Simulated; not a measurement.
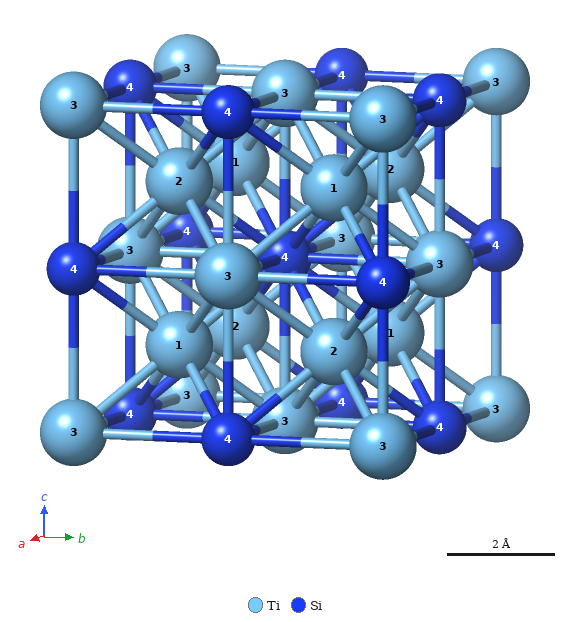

Figure 1. The structure as given in the input (ball-and-stick view of the cell 4 times as large as that of the calculation, set on its symmetry axes, seen slightly off an axis; atoms are numbered from 1 in the order of the input).

Ti3Si: single-point calculation

System: Ti3Si (Fm-3m, 4 atoms in the cell).
Method: DFT PBEsol, scalar-relativistic, plane waves, PAW, spin-polarised.

The structure derives from a Materials Project entry. Figures and captions count atoms from 1; the log counts them from 0 in places.

## Log
```
Engine: dft, x86_64-unknown-linux-gnu
Pseudopotentials: kind: paw
Pseudopotential: Ti, paw, valence charge 12, recommended cutoff 420 eV (normal), Ti.paw
Pseudopotential: Si, paw, valence charge 4, recommended cutoff 420 eV (normal), Si.paw
Functional definition: PBEsol
  exchange = pbesol_x
  correlation = pbesol_c
Crystal: 4 atoms, lattice volume = 60.043 Å³
Basis set: ecut = 420 eV, 1211 PW (Γ), exchange–correlation on 60×60×60 points (8 copies of the dense FFT grid, shifted against one another)
Bands: 25, of which v1, the nominal top of the filled ones, is band 20 counted from 1 (19 counted from 0)
Symmetry: 48 space group operations
Space group: Fm-3m (ITA 225), of the structure as read, at distance tolerance 3.9e-5 Å
Magnetic group: BNS 225.116 (UNI 1618), of the structure as read, at distance tolerance 3.9e-5 Å
k-points: 104 of 2744
Non-local potential: Ti, projectors of the file, l = 0: 3, l = 1: 2, l = 2: 3, l = 3: 1
Non-local potential: Si, projectors of the file, l = 0: 2, l = 1: 2, l = 2: 2
PAW form: soft (Blöchl's): semilocal exchange-correlation on the pseudo side does not see the compensation charge
PAW frozen core: Ti, regenerated for the run's functional, and the local potential with it (the file was generated under x = pbe(κ = 0.804, μ = 0.2195149727645171), c = pbe(β = 0.06672455060314922))
PAW frozen core: Si, regenerated for the run's functional, and the local potential with it (the file was generated under x = pbe(κ = 0.804, μ = 0.2195149727645171), c = pbe(β = 0.06672455060314922))
PAW one-centre angular grid: Ti, 590 points (default); XC on 64 Gauss nodes
PAW one-centre angular grid: Si, 110 points (default); XC on 64 Gauss nodes
Initial density: superposition of atomic densities (chi_scale 0.1, normalization cell)
Starting moments: Σ|m| = 1.18 μB on 3 of 4 sites
Initial wavefunctions: pseudopotential atomic-orbital guess
Functional: x = pbesol(κ = 0.804, μ = 0.12345679012345678), c = pbesol(β = 0.046)
SCF iter   1: F=—  HF=-8044.727268 eV  |F-HF|=—  |Δ(HF+E_count)|=         —  Δρ=3.43e-2 (↑3.43e-2 ↓2.14e-2)  dr2=1.53e0  dr2_m=8.30e-2  M=0.689 μB ∫|m|=0.722 μB  β_m=0.30  ethr=3.10e-3  ⟨swp⟩=4.9  Hψ=21662  notcnv=0
Mixer restart at iter 1: flushing history
preconditioner: auto → Kerker (q_TF=auto, 2.550 Å⁻¹)  [metal: Δε(μ)=0.002 eV  Ē_g=4.512 eV  σ=0.150 eV  W_gap=0.01  n_scr=14 (ndim 8)  ℏωp=19.2 eV  f_vac=0.000  D(μ)=6.02/eV (n_scr^D=64)]
spin=Collinear: Kerker preconditioning applied to the charge; magnetization (m = ρ↑ − ρ↓) channel mixes plain (no charge-response kernel on spin).
SCF iter   2: F=—  HF=-8044.294787 eV  |F-HF|=—  |Δ(HF+E_count)|=   4.32e-1  Δρ=2.03e-2 (↑2.03e-2 ↓1.33e-2)  dr2=5.57e-1  dr2_m=2.63e-2  M=0.835 μB ∫|m|=0.864 μB  β_m=0.50  ethr=3.10e-3  ⟨swp⟩=2.0  Hψ=8148  notcnv=0
SCF iter   3: F=—  HF=-8044.566468 eV  |F-HF|=—  |Δ(HF+E_count)|=   2.72e-1  Δρ=5.86e-3 (↑5.86e-3 ↓4.22e-3)  dr2=5.71e-2  dr2_m=2.07e-3  M=1.032 μB ∫|m|=1.059 μB  β_m=0.75  ethr=1.39e-3  ⟨swp⟩=2.3  Hψ=8082  notcnv=0
SCF iter   4: F=—  HF=-8044.693583 eV  |F-HF|=—  |Δ(HF+E_count)|=   1.27e-1  Δρ=2.19e-3 (↑2.19e-3 ↓1.84e-3)  dr2=1.14e-3  dr2_m=2.07e-3  M=1.161 μB ∫|m|=1.192 μB  β_m=0.87  ethr=1.43e-4  ⟨swp⟩=2.0  Hψ=8016  notcnv=0
SCF iter   5: F=—  HF=-8044.693703 eV  |F-HF|=—  |Δ(HF+E_count)|=   1.20e-4  Δρ=1.24e-3 (↑8.52e-4 ↓1.24e-3)  dr2=6.41e-4  dr2_m=5.04e-4  M=1.219 μB ∫|m|=1.256 μB  β_m=0.94  ethr=2.85e-6  ⟨swp⟩=2.0  Hψ=9588  notcnv=0
SCF iter   6: F=—  HF=-8044.693865 eV  |F-HF|=—  |Δ(HF+E_count)|=   1.62e-4  Δρ=1.54e-3 (↑1.54e-3 ↓7.46e-4)  dr2=1.24e-3  dr2_m=5.52e-4  M=1.264 μB ∫|m|=1.305 μB  β_m=0.81  ethr=1.60e-6  ⟨swp⟩=2.0  Hψ=9253  notcnv=0
SCF iter   7: F=—  HF=-8044.694368 eV  |F-HF|=—  |Δ(HF+E_count)|=   5.03e-4  Δρ=3.98e-4 (↑3.98e-4 ↓2.65e-4)  dr2=3.77e-5  dr2_m=5.57e-5  M=1.280 μB ∫|m|=1.324 μB  β_m=0.90  ethr=1.60e-6  ⟨swp⟩=2.0  Hψ=8765  notcnv=0
SCF iter   8: F=—  HF=-8044.694439 eV  |F-HF|=—  |Δ(HF+E_count)|=   7.10e-5  Δρ=7.45e-5 (↑7.45e-5 ↓6.23e-5)  dr2=1.02e-5  dr2_m=8.78e-7  M=1.292 μB ∫|m|=1.340 μB  β_m=0.95  ethr=9.43e-8  ⟨swp⟩=2.2  Hψ=9109  notcnv=0
SCF iter   9: F=—  HF=-8044.694442 eV  |F-HF|=—  |Δ(HF+E_count)|=   2.68e-6  Δρ=4.17e-5 (↑2.65e-5 ↓4.17e-5)  dr2=2.44e-7  dr2_m=6.18e-7  M=1.290 μB ∫|m|=1.337 μB  β_m=0.98  ethr=2.55e-8  ⟨swp⟩=2.5  Hψ=8485  notcnv=0
SCF iter  10: F=—  HF=-8044.694442 eV  |F-HF|=—  |Δ(HF+E_count)|=   4.13e-7  Δρ=4.02e-6 (↑4.02e-6 ↓3.68e-6)  dr2=1.36e-8  dr2_m=5.77e-9  M=1.292 μB ∫|m|=1.340 μB  β_m=0.99  ethr=6.11e-10  ⟨swp⟩=2.1  Hψ=9151  notcnv=0
SCF iter  11: F=-8044.694442 eV  HF=-8044.694442 eV  |F-HF|=1.22e-9  |Δ(HF+E_count)|=   4.47e-9  Δρ=8.43e-7 (↑8.43e-7 ↓4.22e-7)  dr2=1.41e-9  dr2_m=5.39e-11  M=1.292 μB ∫|m|=1.340 μB  ethr=3.40e-11  ⟨swp⟩=1.9  Hψ=14029  notcnv=0
SCF 1 converged in 11 iterations: F = -8044.694442 eV  dr2 = 1.41e-9
  greatest PAW one-centre occupation: 0.999 electrons in one spin orbital (limit 2), on the Ti atom at site 2 (counted from 0), in its partial waves of l = 0
```

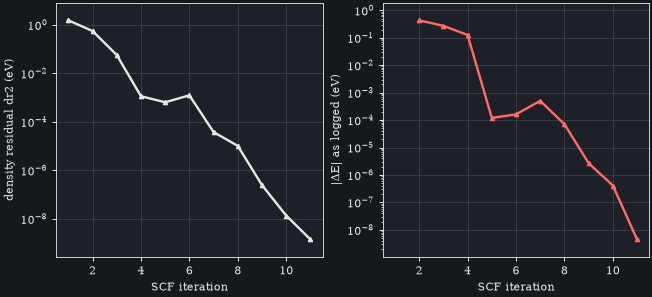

Figure 2. Convergence of the self-consistent field: density residual dr2 and size of the energy change against the SCF iteration. The residual falls almost steadily, with no more than small rises.

```
the search or the solves at the SCF's close seem to have found levels that the self-consistency loop had missed (the run counts 1). By its estimate they hold under 1e-12 electrons; where the run keeps them, the occupations were computed again with them
SCF converged after 11 iterations
Magnetization: 1.2923 μB (20.6461 up, 19.3539 down)
Absolute magnetization: 1.3427 μB (∫|ρ↑−ρ↓|, with the PAW one-centre terms)
Spin contamination: 0.0313 ħ² per cell (⟨S²⟩ above its minimum at these occupations)
Per-site moments (μB) at R_I (Å): [(0.1592775609802367, 1.1102785232844716), (0.1592775609802371, 1.1102785232844719), (0.6721280258076533, 1.1102785232844716), (-0.017736362953808333, 1.1102785232844719)]
Free energy (F): -8044.694442 eV
Harris-Foulkes:  -8044.694442 eV  (|F-HF|=1.22e-9)
Internal energy: -8044.645525 eV  (E = F + TS)
E sigma→0 (E₀):  -8044.669984 eV
Entropy (-TS):   -0.048917 eV (-12.229 meV/atom)
Fermi energy:    14.121991 eV
--- Per-component energies (eV) ---
  E_band       = -399.567654
  E_kinetic    = 867.693968
  E_local      = -2559.049069  (includes V_loc(G=0)·N_el)
  E_nonlocal   = 55.637545
  E_hartree    = 1085.185350
  E_xc         = -348.524037
  E_vxc        = -416.398630  (∫ρ·V_xc dr)
  E_paw        = -3568.843482  (= ΣΔE_a)
  E_vpaw       = -517.822468  (= ΣTr[D̂ρ^β])
  E_aug_tail   = 0.000345  (compensation charges beyond the density's cutoff)
  E_ewald      = -3577.195857
  E_core_change = 0.449714  (= ΣΔE_core)
  E_smearing   = -0.048917  (= −TS)
  E_closure    = -0.000000  (closes the sum)
  Σ components = -8044.694442   (vs F -8044.694442, Δ=0.00e0)
--- Forces (eV/Å), atoms counted from 1 ---
  atom   1  Ti     0.00000000     0.00000000     0.00000000
  atom   2  Ti     0.00000000     0.00000000     0.00000000
  atom   3  Ti    -0.00000000     0.00000000     0.00000000
  atom   4  Si    -0.00000000     0.00000000     0.00000000
  max |Σ_I F_I| component: 3.70e-17 eV/Å
--- Stress (GPa, compression-positive) ---
       -0.048121      -0.000000      -0.000000
       -0.000000      -0.048121      -0.000000
       -0.000000      -0.000000      -0.048121
  P = ⅓ Tr σ = -0.0481 GPa (-0.481 kbar)
--- Band table (eV; the first three rows and the last of 208) ---
  k-point 0 ↑: bands = ["-42.2182", "-42.0742", "-41.8883", "-18.6927", "-18.6927", "-18.6927", "-18.6087", "-18.6087", "-18.6087", "-18.1759", "-18.1759", "-18.1759", "4.5185", "11.2020", "11.2020", "11.2020", "11.8658", "11.8658", "13.7643", "13.7643", "13.7643", "16.3379", "16.3735", "16.3735", "16.3735"]
  k-point 1 ↑: bands = ["-42.2154", "-42.0749", "-41.8905", "-18.7134", "-18.7029", "-18.7029", "-18.5998", "-18.5998", "-18.5821", "-18.1828", "-18.1747", "-18.1747", "4.5746", "11.0971", "11.1576", "11.1576", "11.9712", "11.9712", "13.7199", "13.7500", "13.7500", "16.2167", "16.2890", "16.2890", "16.4971"]
  k-point 2 ↑: bands = ["-42.2070", "-42.0771", "-41.8968", "-18.7434", "-18.7247", "-18.7247", "-18.5817", "-18.5817", "-18.5368", "-18.2008", "-18.1712", "-18.1712", "4.7381", "10.8207", "11.0813", "11.0813", "12.2233", "12.2233", "13.5756", "13.7129", "13.7129", "15.9202", "16.0730", "16.0730", "16.9162"]
  k-point 103 ↓: bands = ["-41.9721", "-41.9676", "-41.3790", "-18.6767", "-18.5370", "-18.5071", "-18.4570", "-18.2790", "-18.2744", "-17.7377", "-17.7012", "-17.6543", "6.3188", "10.0900", "10.4980", "11.4411", "12.4925", "13.5193", "13.6695", "14.3231", "14.6450", "14.8701", "15.0144", "15.8387", "16.5554"]
--- Löwdin populations: 4 sites ---
  site symbol       q [e]    m [muB]
     0     Ti     11.6252     0.1817
     1     Ti     11.6252     0.1817
     2     Ti     11.8482     0.8802
     3     Si      4.5397    -0.0126
  spilling = 0.009040 (of n_electrons = 40.000000)
```

## File populations.tsv
```
# site	symbol	l	j	q_up	q_dn
# orbitals = lowdin
# n_electrons = 40.000000
# spilling = 0.009040
0	Ti	0_3S	-	0.951015	0.950176
0	Ti	0_4S	-	0.317662	0.312648
0	Ti	1_3P	-	2.994692	2.991617
0	Ti	2_3D	-	1.640082	1.467320
1	Ti	0_3S	-	0.951015	0.950176
1	Ti	0_4S	-	0.317662	0.312648
1	Ti	1_3P	-	2.994692	2.991617
1	Ti	2_3D	-	1.640082	1.467320
2	Ti	0_3S	-	0.947584	0.947797
2	Ti	0_4S	-	0.410963	0.396390
2	Ti	1_3P	-	2.987022	2.985496
2	Ti	2_3D	-	2.018634	1.154356
3	Si	0_3S	-	0.636102	0.637589
3	Si	1_3P	-	1.627467	1.638571
```

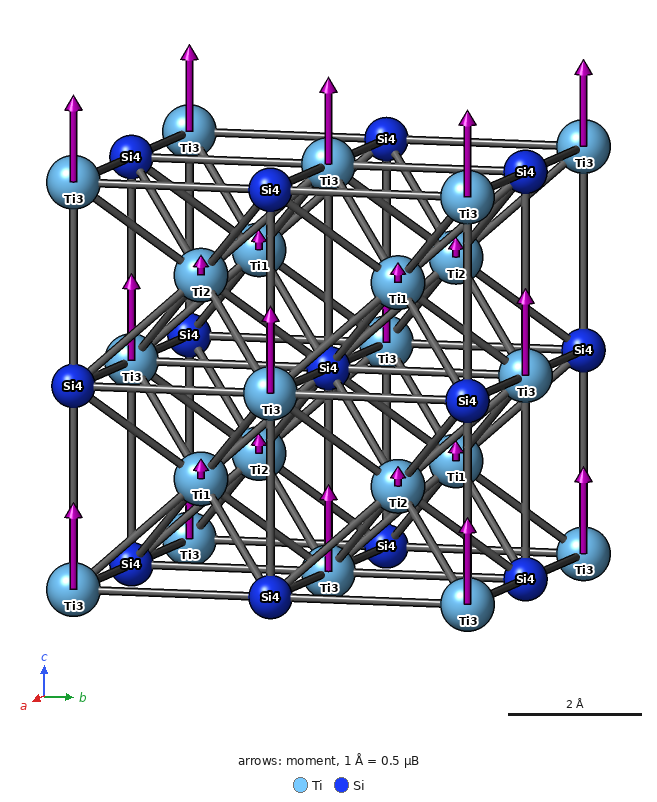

Figure 3. Magnetic moments of the sites as pink arrows (ball-and-stick view of the cell 4 times as large as that of the calculation, set on its symmetry axes, seen slightly off an axis; atoms are numbered from 1 in the order of the input); small moments hardly show. The run is collinear, so the axis drawn is arbitrary. Site moments: Ti3 (0.67 μB); Ti1, Ti2 (0.16 μB). They are counted near the atoms and needn't add up to the moment of the cell.

This output came from the following input.

## Input
```yaml
crystal:
  lattice:
    - [0.0, 3.107973839, 3.107973839]
    - [3.107973839, 0.0, 3.107973839]
    - [3.107973839, 3.107973839, 0.0]
  atoms:
    - { symbol: Ti, position: [0.75, 0.75, 0.75], spin: 0.19 }
    - { symbol: Ti, position: [0.25, 0.25, 0.25], spin: 0.19 }
    - { symbol: Ti, position: [0.0, 0.0, 0.0], spin: 0.8 }
    - { symbol: Si, position: [0.5, 0.5, 0.5] }
basis:
  ecutwfc: 420
kpoints:
  mp_grid: { grid: [14, 14, 14] }
hamiltonian:
  xc: pbesol
scf:
  occupations: { method: gaussian, width: 0.15 }
output:
  forces: true
  stress: true
  eigenvalues: true
  populations: true
magnetization:
  spin_polarized: true
```

Launch command:
```bash
dft run input.yaml --threads 1 --pin off --max-ram 2560MiB --backend cpu --events-out ev --progress --plain --runs-dir out
```

## Key numbers

- outcome: converged
- space group (tolerance 0.01 Å): Fm-3m (225)
- electrons treated: 40
- free energy: −8044.6944 eV
- Fermi energy: 14.122 eV
- gap on the k-point mesh: none (metallic)
- net moment of the cell: 1.29 μB
- integrated absolute moment: 1.34 μB
- pressure: −0.05 GPa
- largest force (length of the vector): under 0.001 eV/Å
- hardware: 1 thread of Intel Xeon (Sapphire Rapids), 32 GiB of memory available, shared host
- wall time: 23 s
- peak memory: 0.62 GiB
